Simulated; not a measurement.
# The self-interstitial Cl_i (8-fold void) in NaCl (Fm-3m) at charge +1

One charge state (+1) of a self-interstitial in NaCl (Fm-3m), run in a cell of 54 host atoms with 1 Cl put in.

Method: plane-wave PAW DFT, PBEsol and r2SCAN; relaxation and single points of a defect supercell at fixed charge in a uniform background.

## (1) Set-up

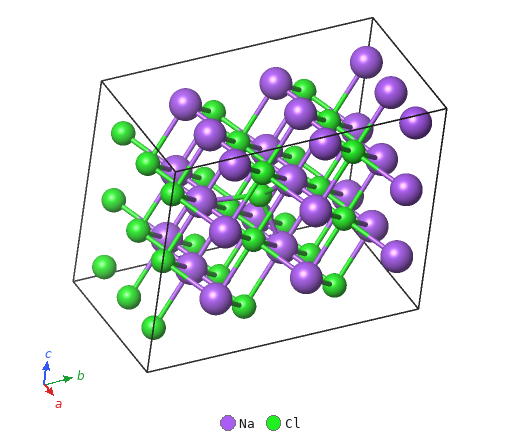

Start, viewed slightly off an axis; sodium purple, chlorine green. Bonds to atoms that aren't drawn are left out.

The cell holds 55 atoms: 27 Na and 28 Cl. Cell: a = 11.883 Å, b = 11.883 Å, c = 11.883 Å, α = 60.0°, β = 60.0°, γ = 60.0°. It derives from NaCl (space group Fm-3m). Nearest the centre at fractional (0.250, 0.250, 0.917): Cl55 at 0.00 Å, Na25 at 2.43 Å, Cl2 at 2.43 Å, Na19 at 2.43 Å, Na7 at 2.43 Å, Cl12 at 2.43 Å, Cl24 at 2.43 Å, Na29 at 2.43 Å. The cell carries charge +1.

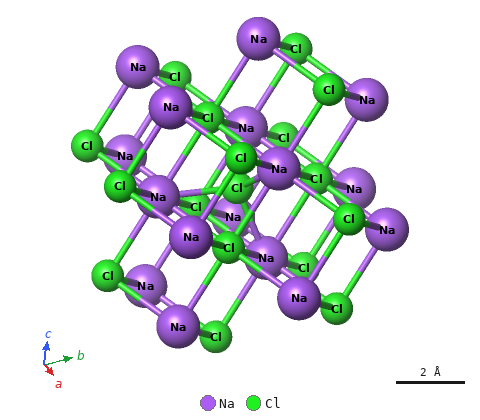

The atoms within 5 Å of the centre.

As a file:

```xyz
55
Lattice="0.0000 8.4029 8.4029 8.4029 0.0000 8.4029 8.4029 8.4029 0.0000" Properties=species:S:1:pos:R:3 pbc="T T T"
Na    0.0000    0.0000    0.0000
Cl    2.8010    2.8010    2.8010
Na    2.8010    2.8010    0.0000
Cl    5.6019    5.6019    2.8010
Na    5.6019    5.6019    0.0000
Cl    8.4029    8.4029    2.8010
Na    2.8010    0.0000    2.8010
Cl    5.6019    2.8010    5.6019
Na    5.6019    2.8010    2.8010
Cl    8.4029    5.6019    5.6019
Na    8.4029    5.6019    2.8010
Cl   11.2038    8.4029    5.6019
Na    5.6019    0.0000    5.6019
Cl    8.4029    2.8010    8.4029
Na    8.4029    2.8010    5.6019
Cl   11.2038    5.6019    8.4029
Na   11.2038    5.6019    5.6019
Cl   14.0048    8.4029    8.4029
Na    0.0000    2.8010    2.8010
Cl    2.8010    5.6019    5.6019
Na    2.8010    5.6019    2.8010
Cl    5.6019    8.4029    5.6019
Na    5.6019    8.4029    2.8010
Cl    8.4029   11.2038    5.6019
Na    2.8010    2.8010    5.6019
Cl    5.6019    5.6019    8.4029
Na    5.6019    5.6019    5.6019
Cl    8.4029    8.4029    8.4029
Na    8.4029    8.4029    5.6019
Cl   11.2038   11.2038    8.4029
Na    5.6019    2.8010    8.4029
Cl    8.4029    5.6019   11.2038
Na    8.4029    5.6019    8.4029
Cl   11.2038    8.4029   11.2038
Na   11.2038    8.4029    8.4029
Cl   14.0048   11.2038   11.2038
Na    0.0000    5.6019    5.6019
Cl    2.8010    8.4029    8.4029
Na    2.8010    8.4029    5.6019
Cl    5.6019   11.2038    8.4029
Na    5.6019   11.2038    5.6019
Cl    8.4029   14.0048    8.4029
Na    2.8010    5.6019    8.4029
Cl    5.6019    8.4029   11.2038
Na    5.6019    8.4029    8.4029
Cl    8.4029   11.2038   11.2038
Na    8.4029   11.2038    8.4029
Cl   11.2038   14.0048   11.2038
Na    5.6019    5.6019   11.2038
Cl    8.4029    8.4029   14.0048
Na    8.4029    8.4029   11.2038
Cl   11.2038   11.2038   14.0048
Na   11.2038   11.2038   11.2038
Cl   14.0048   14.0048   14.0048
Cl    9.8034    9.8034    4.2014
```

The host's dielectric constants go in as inputs: 2.56 for the electrons alone, 6.02 with the ions, from a response run on this crystal (DFPT, PBEsol) at that run's own cell.

The cell's shortest repeat is 11.9 Å.

Spin is on, and the cell's moment is fixed at 2 μB.

## (2) Relaxation, PBEsol

Random displacements of about 0.05 Å break the site symmetry at the start, so that the relaxation can reach a distorted minimum if there is one. Forces are taken at one point at (¼, ¼, ¼). The cell holds 1 electron fewer than the neutral one, with a uniform background that keeps it neutral on the whole. The moment is locked at 2 μB to get this spin state; other moments, where tried, are runs of their own.

The input, qp1_M2.relax/input.yaml:

```yaml
crystal:
  lattice:
    - [0.0, 2.80096063, 2.80096063]
    - [2.80096063, 0.0, 2.80096063]
    - [2.80096063, 2.80096063, 0.0]
  atoms:
    - { symbol: Na, position: [0.0, 0.0, 0.0] }
    - { symbol: Cl, position: [0.5, 0.5, 0.5] }
  supercell: [3, 3, 3]
  defects: [{ interstitial: { symbol: Cl, position: [0.25, 0.25, 0.916667] } }]
total_charge: 1
basis:
  ecutwfc: 420
  xc_grid: 2
hamiltonian:
  xc: pbesol
  pseudopotentials: { kind: paw, paw: { folder: soft_1 }, xc_functional: pbe }
kpoints:
  mp_grid: { grid: [1, 1, 1], shift: [0.25, 0.25, 0.25] }
magnetization:
  spin_polarized: true
  initial_magnetization: 2
  spin_locking: { lock_magnetization: hard }
scf:
  occupations: { method: fixed }
  max_iter: 100
output:
  forces: true
  charged_corrections: { epsilon: 2.56, static_epsilon: 6.02 }
relax:
  f_tol: 0.02
  max_steps: 80
  random_displacement: { amplitude: 0.05, seed: 4925 }
checkpoint:
  write: "../qp1_M2.relax.run"
  compress: false
  write_wavefunctions: true
  write_every: 100000
```

Launch:

```console
dft run input.yaml --threads 4 --pin off --max-ram 7536MiB --backend cpu --events-out ev --progress --plain --runs-dir out
```

Numbers of over 12 decimals in the logs are rounded to 6 here.

Log:

```text
[... repeated set-up lines and file paths are left out, and long positions are rounded to six places ...]
Engine: dft, x86_64-unknown-linux-gnu
Pseudopotentials: kind: paw
Pseudopotential: Na, paw, valence charge 9, recommended cutoff 420 eV (normal), soft_1/Na.paw
Pseudopotential: Cl, paw, valence charge 7, recommended cutoff 420 eV (normal), soft_1/Cl.paw
Functional definition: PBEsol
  exchange = pbesol_x
  correlation = pbesol_c
Crystal: 55 atoms, lattice volume = 1186.628 Å³
Basis set: ecut = 420 eV, 23289 PW (Γ), exchange–correlation on 160×160×160 points (8 copies of the dense FFT grid, shifted against one another)
Bands: 275, of which v1, the nominal top of the filled ones, is band 219 counted from 1 (218 counted from 0)
Symmetry: 1 space group operations
k-points: 1
Non-local potential: Na, projectors of the file, l = 0: 3, l = 1: 2, l = 2: 1
Non-local potential: Cl, projectors of the file, l = 0: 2, l = 1: 2, l = 2: 1
PAW form: soft (Blöchl's): semilocal exchange-correlation on the pseudo side does not see the compensation charge
PAW frozen core: Na, regenerated for the run's functional, and the local potential with it (the file was generated under x = pbe(κ = 0.804, μ = 0.219515), c = pbe(β = 0.066725))
PAW frozen core: Cl, regenerated for the run's functional, and the local potential with it (the file was generated under x = pbe(κ = 0.804, μ = 0.219515), c = pbe(β = 0.066725))
PAW one-centre angular grid: Na, 110 points (default); XC on 64 Gauss nodes
PAW one-centre angular grid: Cl, 110 points (default); XC on 64 Gauss nodes
Initial density: superposition of atomic densities (chi_scale 0.1, normalization cell, long waves kept (reshape's long-wave potential 0.26 eV rms))
Starting moments: Σ|m| = 2 μB on 55 of 55 sites
Initial wavefunctions: pseudopotential atomic-orbital guess
Functional: x = pbesol(κ = 0.804, μ = 0.123457), c = pbesol(β = 0.046)
SCF iter   1: F=—  HF=-69678.984839 eV  |F-HF|=—  |Δ(HF+E_count)|=         —  Δρ=4.33e-2 (↑3.70e-2 ↓4.33e-2)  dr2=7.21e1  dr2_m=4.42e-1  M=2.000 μB ∫|m|=2.075 μB  β_m=0.30  ethr=3.10e-3  ⟨swp⟩=5.0  Hψ=1526  notcnv=0  defer=106
preconditioner: auto → Resta (q_TF=auto, 2.311 Å⁻¹)  ε∞=3.6  [insulator: Δε(μ)=0.044 eV  Ē_g=8.606 eV  n_scr=258 (ndim 8)  ℏωp=14.0 eV  f_vac=0.000  ε∞_Penn≈3.6]
spin=Collinear: Resta preconditioning applied to the charge; magnetization (m = ρ↑ − ρ↓) channel mixes plain (no charge-response kernel on spin).
SCF iter   2: F=—  HF=-69658.725232 eV  |F-HF|=—  |Δ(HF+E_count)|=    2.03e1  Δρ=2.65e-2 (↑2.16e-2 ↓2.65e-2)  dr2=2.90e1  dr2_m=2.96e-1  M=2.000 μB ∫|m|=2.070 μB  β_m=0.52  ethr=3.10e-3  ⟨swp⟩=3.0  Hψ=982  notcnv=0  defer=108
SCF iter   3: F=—  HF=-69646.954390 eV  |F-HF|=—  |Δ(HF+E_count)|=    1.18e1  Δρ=1.30e-2 (↑5.38e-3 ↓1.30e-2)  dr2=5.02e0  dr2_m=3.31e-1  M=2.000 μB ∫|m|=2.051 μB  β_m=0.51  ethr=3.10e-3  ⟨swp⟩=3.0  Hψ=992  notcnv=0  defer=107
SCF iter   4: F=—  HF=-69645.920179 eV  |F-HF|=—  |Δ(HF+E_count)|=    1.03e0  Δρ=7.87e-3 (↑3.60e-3 ↓7.87e-3)  dr2=1.50e0  dr2_m=1.36e-1  M=2.000 μB ∫|m|=2.039 μB  β_m=0.75  ethr=1.15e-3  ⟨swp⟩=3.0  Hψ=814  notcnv=0  defer=108
SCF iter   5: F=—  HF=-69645.736148 eV  |F-HF|=—  |Δ(HF+E_count)|=   1.84e-1  Δρ=8.95e-3 (↑1.09e-3 ↓8.95e-3)  dr2=1.32e0  dr2_m=2.00e-1  M=2.000 μB ∫|m|=2.041 μB  β_m=0.67  ethr=3.43e-4  ⟨swp⟩=3.0  Hψ=939  notcnv=0  defer=108
SCF iter   6: F=—  HF=-69645.628246 eV  |F-HF|=—  |Δ(HF+E_count)|=   1.08e-1  Δρ=6.86e-3 (↑5.47e-4 ↓6.86e-3)  dr2=6.85e-1  dr2_m=1.23e-1  M=2.000 μB ∫|m|=2.039 μB  β_m=0.71  ethr=3.02e-4  ⟨swp⟩=2.5  Hψ=706  notcnv=0  defer=108
SCF iter   7: F=—  HF=-69645.625492 eV  |F-HF|=—  |Δ(HF+E_count)|=   2.75e-3  Δρ=4.18e-3 (↑2.83e-4 ↓4.18e-3)  dr2=3.10e-1  dr2_m=4.68e-2  M=2.000 μB ∫|m|=2.040 μB  β_m=0.58  ethr=1.56e-4  ⟨swp⟩=2.0  Hψ=566  notcnv=0  defer=108
SCF iter   8: F=—  HF=-69645.612883 eV  |F-HF|=—  |Δ(HF+E_count)|=   1.26e-2  Δρ=3.53e-3 (↑1.94e-4 ↓3.53e-3)  dr2=2.08e-1  dr2_m=3.38e-2  M=2.000 μB ∫|m|=2.038 μB  β_m=0.79  ethr=7.09e-5  ⟨swp⟩=1.0  Hψ=516  notcnv=0  defer=107
SCF iter   9: F=—  HF=-69645.617578 eV  |F-HF|=—  |Δ(HF+E_count)|=   4.69e-3  Δρ=5.16e-3 (↑1.11e-4 ↓5.16e-3)  dr2=4.46e-1  dr2_m=7.21e-2  M=2.000 μB ∫|m|=2.038 μB  β_m=0.72  ethr=4.75e-5  ⟨swp⟩=2.0  Hψ=566  notcnv=0  defer=107
SCF iter  10: F=—  HF=-69645.614356 eV  |F-HF|=—  |Δ(HF+E_count)|=   3.22e-3  Δρ=4.61e-3 (↑9.30e-5 ↓4.61e-3)  dr2=3.22e-1  dr2_m=5.74e-2  M=2.000 μB ∫|m|=2.038 μB  β_m=0.45  ethr=4.75e-5  ⟨swp⟩=2.0  Hψ=563  notcnv=0  defer=107
SCF iter  11: F=—  HF=-69645.612257 eV  |F-HF|=—  |Δ(HF+E_count)|=   2.10e-3  Δρ=4.19e-3 (↑6.27e-5 ↓4.19e-3)  dr2=2.76e-1  dr2_m=4.75e-2  M=2.000 μB ∫|m|=2.036 μB  β_m=0.73  ethr=4.75e-5  ⟨swp⟩=1.0  Hψ=450  notcnv=0  defer=107
SCF iter  12: F=—  HF=-69645.609714 eV  |F-HF|=—  |Δ(HF+E_count)|=   2.54e-3  Δρ=3.51e-3 (↑3.18e-5 ↓3.51e-3)  dr2=2.03e-1  dr2_m=3.35e-2  M=2.000 μB ∫|m|=2.032 μB  β_m=0.74  ethr=4.75e-5  ⟨swp⟩=1.0  Hψ=450  notcnv=0  defer=106
SCF iter  13: F=—  HF=-69645.608765 eV  |F-HF|=—  |Δ(HF+E_count)|=   9.50e-4  Δρ=1.33e-3 (↑2.22e-5 ↓1.33e-3)  dr2=2.31e-2  dr2_m=4.80e-3  M=2.000 μB ∫|m|=2.031 μB  β_m=0.37  ethr=4.63e-5  ⟨swp⟩=1.0  Hψ=450  notcnv=0  defer=103
SCF iter  14: F=—  HF=-69645.608574 eV  |F-HF|=—  |Δ(HF+E_count)|=   1.90e-4  Δρ=7.46e-4 (↑1.84e-5 ↓7.46e-4)  dr2=7.08e-3  dr2_m=1.50e-3  M=2.000 μB ∫|m|=2.029 μB  β_m=0.69  ethr=5.28e-6  ⟨swp⟩=1.0  Hψ=450  notcnv=0  defer=106
SCF iter  15: F=—  HF=-69645.610784 eV  |F-HF|=—  |Δ(HF+E_count)|=   2.21e-3  Δρ=3.70e-3 (↑4.27e-5 ↓3.70e-3)  dr2=2.08e-1  dr2_m=3.69e-2  M=2.000 μB ∫|m|=2.033 μB  β_m=0.49  ethr=1.62e-6  ⟨swp⟩=1.0  Hψ=550  notcnv=0  defer=106  recentre
SCF iter  16: F=—  HF=-69645.609392 eV  |F-HF|=—  |Δ(HF+E_count)|=   1.39e-3  Δρ=5.74e-4 (↑1.06e-5 ↓5.74e-4)  dr2=4.64e-3  dr2_m=8.82e-4  M=2.000 μB ∫|m|=2.028 μB  β_m=0.33  ethr=1.62e-6  ⟨swp⟩=1.5  Hψ=451  notcnv=0  defer=106
SCF iter  17: F=—  HF=-69645.609348 eV  |F-HF|=—  |Δ(HF+E_count)|=   4.47e-5  Δρ=1.54e-4 (↑1.37e-5 ↓1.54e-4)  dr2=3.61e-4  dr2_m=6.44e-5  M=2.000 μB ∫|m|=2.027 μB  β_m=0.32  ethr=1.06e-6  ⟨swp⟩=1.0  Hψ=450  notcnv=0  defer=106
SCF iter  18: F=—  HF=-69645.609346 eV  |F-HF|=—  |Δ(HF+E_count)|=   1.86e-6  Δρ=3.48e-4 (↑5.89e-6 ↓3.48e-4)  dr2=2.00e-3  dr2_m=3.32e-4  M=2.000 μB ∫|m|=2.027 μB  β_m=0.32  ethr=8.24e-8  ⟨swp⟩=2.0  Hψ=638  notcnv=0  defer=106
SCF iter  19: F=—  HF=-69645.609349 eV  |F-HF|=—  |Δ(HF+E_count)|=   3.06e-6  Δρ=4.17e-4 (↑4.58e-6 ↓4.17e-4)  dr2=2.86e-3  dr2_m=4.77e-4  M=2.000 μB ∫|m|=2.027 μB  β_m=0.23  ethr=8.24e-8  ⟨swp⟩=1.0  Hψ=450  notcnv=0  defer=106
[...]
relax step   1: F+E_penalty+E_count = -69645.60933949 eV  Δ(F+E_penalty+E_count) = +0.000e0 eV  max|allowed force component| = 1.481e0 eV/Å  Δτ_max = 0.0000 Å  (26 SCF iters, dr2 threshold 1.00e-5 eV, accepted)
[... the SCF cycles and remarks between the steps are left out from here to the last step ...]
relax step   2: F+E_penalty+E_count = -69647.35721686 eV  Δ(F+E_penalty+E_count) = -1.748e0 eV  max|allowed force component| = 6.370e-1 eV/Å  Δτ_max = 0.1908 Å  (17 SCF iters, dr2 threshold 1.00e-4 eV, accepted)
relax step   3: F+E_penalty+E_count = -69647.89226428 eV  Δ(F+E_penalty+E_count) = -5.350e-1 eV  max|allowed force component| = 4.205e-1 eV/Å  Δτ_max = 0.1968 Å  (14 SCF iters, dr2 threshold 2.54e-5 eV, accepted)
relax step   4: F+E_penalty+E_count = -69648.03392148 eV  Δ(F+E_penalty+E_count) = -1.417e-1 eV  max|allowed force component| = 2.596e-1 eV/Å  Δτ_max = 0.2000 Å  (8 SCF iters, dr2 threshold 3.27e-5 eV, accepted)
relax step   5: F+E_penalty+E_count = -69648.09587441 eV  Δ(F+E_penalty+E_count) = -6.195e-2 eV  max|allowed force component| = 1.606e-1 eV/Å  Δτ_max = 0.1950 Å  (7 SCF iters, dr2 threshold 2.57e-5 eV, accepted)
relax step   6: F+E_penalty+E_count = -69648.13702749 eV  Δ(F+E_penalty+E_count) = -4.115e-2 eV  max|allowed force component| = 1.613e-1 eV/Å  Δτ_max = 0.1000 Å  (7 SCF iters, dr2 threshold 9.83e-6 eV, accepted)
relax step   7: F+E_penalty+E_count = -69648.18661090 eV  Δ(F+E_penalty+E_count) = -4.958e-2 eV  max|allowed force component| = 1.825e-1 eV/Å  Δτ_max = 0.1961 Å  (7 SCF iters, dr2 threshold 9.96e-6 eV, accepted)
relax step   8: F+E_penalty+E_count = -69648.21116059 eV  Δ(F+E_penalty+E_count) = -2.455e-2 eV  max|allowed force component| = 1.426e-1 eV/Å  Δτ_max = 0.0839 Å  (7 SCF iters, dr2 threshold 3.33e-5 eV, accepted)
relax step   9: F+E_penalty+E_count = -69648.22765456 eV  Δ(F+E_penalty+E_count) = -1.649e-2 eV  max|allowed force component| = 6.285e-2 eV/Å  Δτ_max = 0.1129 Å  (7 SCF iters, dr2 threshold 1.24e-5 eV, accepted)
relax step  10: F+E_penalty+E_count = -69648.22959072 eV  Δ(F+E_penalty+E_count) = -1.936e-3 eV  max|allowed force component| = 1.150e-2 eV/Å  Δτ_max = 0.0291 Å  (7 SCF iters, dr2 threshold 7.68e-7 eV, accepted)
iter 1 solved again at ethr=1.11e-11 eV; its pass at ethr=3.10e-3 eV (dr2=4.87e-8 eV) is discarded
SCF iter   1: F=—  HF=-69648.229591 eV  |F-HF|=—  |Δ(HF+E_count)|=         —  Δρ=1.07e-6 (↑8.21e-7 ↓1.07e-6)  dr2=4.87e-8  dr2_m=4.61e-9  M=2.000 μB ∫|m|=2.062 μB  β_m=0.30  ethr=1.11e-11  ⟨swp⟩=1.0  Hψ=1342  notcnv=0  defer=99
iter 2 did not close the SCF: its close was put off for a magnetic moment that had not settled (scf_convergence_deferred on its scf_iter line)
SCF iter   2: F=-69648.229591 eV  HF=-69648.229591 eV  |F-HF|=4.23e-9  |Δ(HF+E_count)|=   3.13e-9  Δρ=5.64e-7 (↑5.64e-7 ↓4.87e-7)  dr2=7.06e-9  dr2_m=1.97e-9  M=2.000 μB ∫|m|=2.062 μB  β_m=0.39  ethr=1.11e-11  ⟨swp⟩=3.5  Hψ=1219  notcnv=0
SCF iter   3: F=-69648.229591 eV  HF=-69648.229591 eV  |F-HF|=2.50e-9  |Δ(HF+E_count)|=   4.09e-9  Δρ=3.15e-7 (↑3.15e-7 ↓2.76e-7)  dr2=1.83e-9  dr2_m=6.40e-10  M=2.000 μB ∫|m|=2.062 μB  ethr=1.61e-12  ⟨swp⟩=1.0  Hψ=1229  notcnv=0
SCF 11 converged in 3 iterations: F = -69648.229591 eV  dr2 = 1.83e-9
relax step  11: F+E_penalty+E_count = -69648.22959075 eV  Δ(F+E_penalty+E_count) = -2.934e-8 eV  max|allowed force component| = 1.149e-2 eV/Å  Δτ_max = 0.0000 Å  (3 SCF iters, accepted)
NSCF: frozen V_eff on 1 k-points
the band table was solved once a step of the walk had ended and its energy, with any forces and stress, was formed, with the checks that follow a solve (2673 applications of the Hamiltonian). They found nothing against the state; [...]
SCF converged after 3 iterations
Magnetization: 2.0000 μB (220.0000 up, 218.0000 down)
Absolute magnetization: 2.0622 μB (∫|ρ↑−ρ↓|, with the PAW one-centre terms)
Spin contamination: 0.0028 ħ² per cell (⟨S²⟩ above its minimum at these occupations)
Per-site moments (μB) at R_I (Å): [(0.0020608, 1.111521), (0.000556617, 1.138330), (6.172330100071061e-5, 1.138330), [... 52 left out ...]
Free energy (F): -69648.229591 eV
Harris-Foulkes:  -69648.229591 eV  (|F-HF|=2.50e-9)
Internal energy: -69648.229591 eV  (E = F + TS)
E sigma→0 (E₀):  -69648.229591 eV
Fermi energy:    1.592771 (↑ 1.592771, ↓ 1.326146) eV
--- Per-component energies (eV) ---
  E_band       = -6226.068650
  E_kinetic    = 7351.218233
  E_local      = -45098.616578  (includes V_loc(G=0)·N_el)
  E_nonlocal   = 8412.780897
  E_hartree    = 15185.334145
  E_xc         = -3974.117522
  E_vxc        = -4536.707043  (∫ρ·V_xc dr)
  E_paw        = -25620.455224  (= ΣΔE_a)
  E_vpaw       = -2725.416268  (= ΣTr[D̂ρ^β])
  E_aug_tail   = 0.003771  (compensation charges beyond the density's cutoff)
  E_ewald      = -25908.050147
  E_core_change = 3.672835  (= ΣΔE_core)
  E_smearing   = -0.000000  (= −TS)
  E_closure    = 0.000000  (closes the sum)
  E_deformation_potential = 10.395919  (in the stress; not in F)
  Σ components = -69648.229591   (vs F -69648.229591, Δ=0.00e0)
--- Forces (eV/Å), atoms counted from 1 ---
  atom   1  Na     0.00490572     0.00159236    -0.01149162
  atom   2  Cl    -0.00271555    -0.00177120     0.00027899
  [... 3 atoms left out ...]
  atom   6  Cl    -0.00152240     0.00386944    -0.00766177
  atom   7  Na     0.00560247     0.00155741    -0.00092882
  [... 4 atoms left out ...]
  atom  12  Cl     0.00504022     0.00603039     0.00190518
  [... 6 atoms left out ...]
  atom  19  Na     0.00323263     0.00463031     0.00034253
  atom  20  Cl    -0.00028446    -0.00182511    -0.00003667
  [... 3 atoms left out ...]
  atom  24  Cl     0.00710656    -0.00317273    -0.00468691
  atom  25  Na     0.00042839     0.00182445    -0.00069929
  [... 3 atoms left out ...]
  atom  29  Na    -0.00167054    -0.00412819     0.00961702
  [... 25 atoms left out ...]
  atom  55  Cl    -0.00634450    -0.00387999    -0.00471283
  max |Σ_I F_I| component: 4.15e-5 eV/Å
--- Charged-cell corrections in eV (Makov–Payne, q = +1.000 e, ε = 6.020) ---
  F (periodic)     = -69648.229591  (uncorrected; the corrections below are reported, never added to it)
  E_corr1          = +0.326282  (monopole, q²α_M/2εL)
  F Makov-Payne    = -69647.903309  (F + E_corr1; no measured alignment; for a localised charge, not one spread in a band: unchecked)
  no potential alignment in this run, which stands beside a crystal: run the host's input off dft write-host-input, and read the two finished runs by dft place-levels (neither reads a slab, a wire or a sheet, whose cell leaves a vacuum)
--- Band table (eV) ---
  k-point 0 ↑: bands = ["-47.4416", "-47.4258", "-47.4216", "-47.4145", [... 267 left out ...] "11.2026", "11.2068", "11.2962", "11.3087"]
  k-point 0 ↓: bands = ["-47.4413", "-47.4258", "-47.4215", "-47.4151", [... 267 left out ...] "11.2104", "11.2167", "11.3037", "11.3162"]
--- Relaxed structure (11 steps of the walk, 11 accepted, 0 SCFs on fresh bases) ---
  F+E_penalty+E_count = -69648.22959075 eV   max|allowed force component| = 1.149e-2 eV/Å
  atoms:
    - { symbol: Na, position: [-0.009468, -0.009361, 0.013500] }
    - { symbol: Cl, position: [0.161776, 0.161982, 0.180610] }
    [... 3 atoms left out ...]
    - { symbol: Cl, position: [0.151306, 0.152052, 0.832200] }
    - { symbol: Na, position: [-0.014474, 0.334239, 0.015213] }
    [... 4 atoms left out ...]
    - { symbol: Cl, position: [0.143681, 0.536810, 0.832882] }
    [... 6 atoms left out ...]
    - { symbol: Na, position: [0.334067, -0.014418, 0.015383] }
    - { symbol: Cl, position: [0.500891, 0.163234, 0.169263] }
    [... 3 atoms left out ...]
    - { symbol: Cl, position: [0.537362, 0.143719, 0.832812] }
    - { symbol: Na, position: [0.331651, 0.332010, 0.016948] }
    [... 3 atoms left out ...]
    - { symbol: Na, position: [0.359531, 0.359842, 0.584714] }
    [... 25 atoms left out ...]
    - { symbol: Cl, position: [0.275381, 0.274860, 0.845547] }
```

It took 2.3 min on 4 threads of Intel Xeon 6975P-C (Granite Rapids), shared host; peak memory 3.5 GiB; 9 min of CPU time.

(Part 1 of 2 ends here.)

[Logs are printed without paths, hosts, clocks, repeated set-up lines and the standing remarks that a program may print on its own settings, such as how far it seeks lower states.]

[Hosts, paths, dates, database ids (printed as entryN), source tags and the programs' standing remarks are cut or masked in the printed files.]

[A defect's name tells the site on which it was built; relaxed atoms can leave that site.]

[For some hosts the program warned that the k-mesh of the response run may be too coarse for force constants and the static dielectric constant; such warnings are not shown here.]
